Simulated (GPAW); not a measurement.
# Energy loss in Ge at growing momentum

Germanium (Ge), cubic, space group Fd3̄m (No. 227), a = 5.658 Å. GPAW computed the loss function with PBE in the random-phase approximation, with local fields, on 16 × 16 × 16 k-points and with Lorentzian lines of 0.20 eV full width. Each curve belongs to one momentum that the fast electron hands over, and is widened by a Gaussian of 0.8 eV, much as a spectrometer would do.

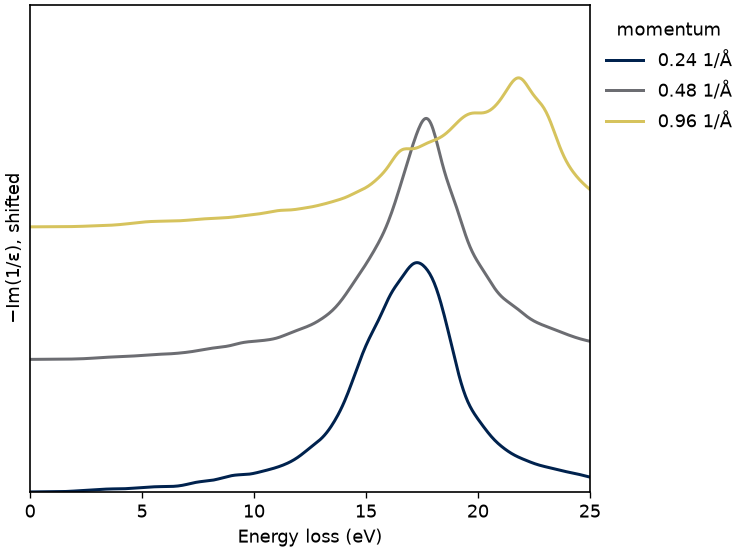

| momentum (1/Å) | highest point (eV) | its height |
| --- | --- | --- |
| 0.24 | 17.3 | 3.63 |
| 0.48 | 17.7 | 3.81 |
| 0.96 | 21.8 | 2.36 |

The highest point moves up with momentum, from 17.3 to 21.8 eV. Such a step can come from weight that passes from one maximum to another, rather than from one excitation that shifts. The momentum points along a body diagonal of the cube.

Wall times in the study that this comes from, which may hold more runs than are used here (GPAW, PBE, Ge, 2 atoms, cutoff 500 eV), all on 1 thread of Arm Neoverse V2, shared host:

| run | k-mesh | local-field cutoff | wall time |
| --- | --- | --- | --- |
| SCF | 7×7×7 | – | 3.9 s |
| states at fixed density | 16×16×16 | – | 87 s |
| loss spectrum | 16×16×16 | 50 eV | 69 s |

Each time is that of one step. Some steps read the files of earlier runs, which need not all be listed here.
